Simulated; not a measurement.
# Migration path: V_H in MgH₂

An H vacancy in MgH₂ (P4₂/mnm), in a supercell of 72 atoms. A path for an H atom between two relaxed sites was found by the nudged elastic band method with five images, the highest of which climbs to the saddle (r²SCAN). Points are images; the line only guides the eye.

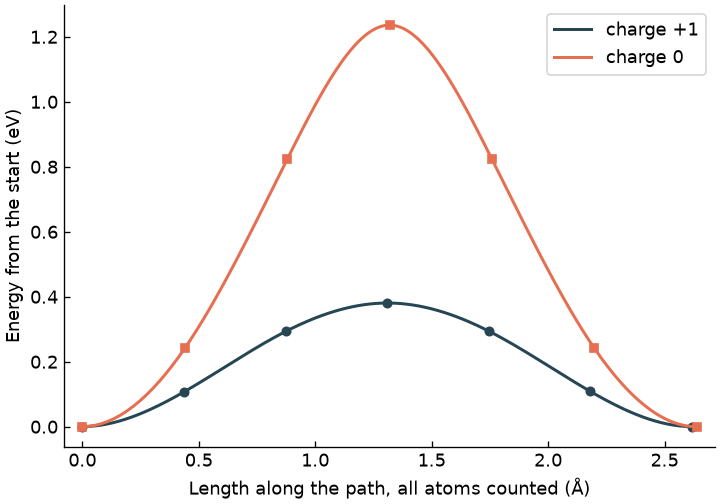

The hop is easiest in charge state +1 and hardest in 0. The barrier in charge state +1 is 0.38 eV, the same both ways to within 0.01 eV. At the highest image the moving H atom is 1.71 Å from its nearest neighbour, a Mg atom, against 1.88 Å at the start. The barrier in charge state 0 is 1.24 eV, the same both ways to within 0.01 eV. With an assumed attempt frequency of 10¹³ per second, that means about 4.1 × 10⁶ hops per second at 300 K in charge state +1. Charged cells stand in a uniform background.

Unless a measurement is named, the values are calculated.

Measured cost of the runs behind these results (nudged elastic band, Mg24H47, 71 atoms, k-mesh 1×1×1, cutoff 500 eV), all on 4 threads of Arm Neoverse V2, shared host:

| level | charge | wall time |
| --- | --- | --- |
| r2SCAN | +1 | 6 min |
| r2SCAN, spin-polarised | 0 | 19 min |
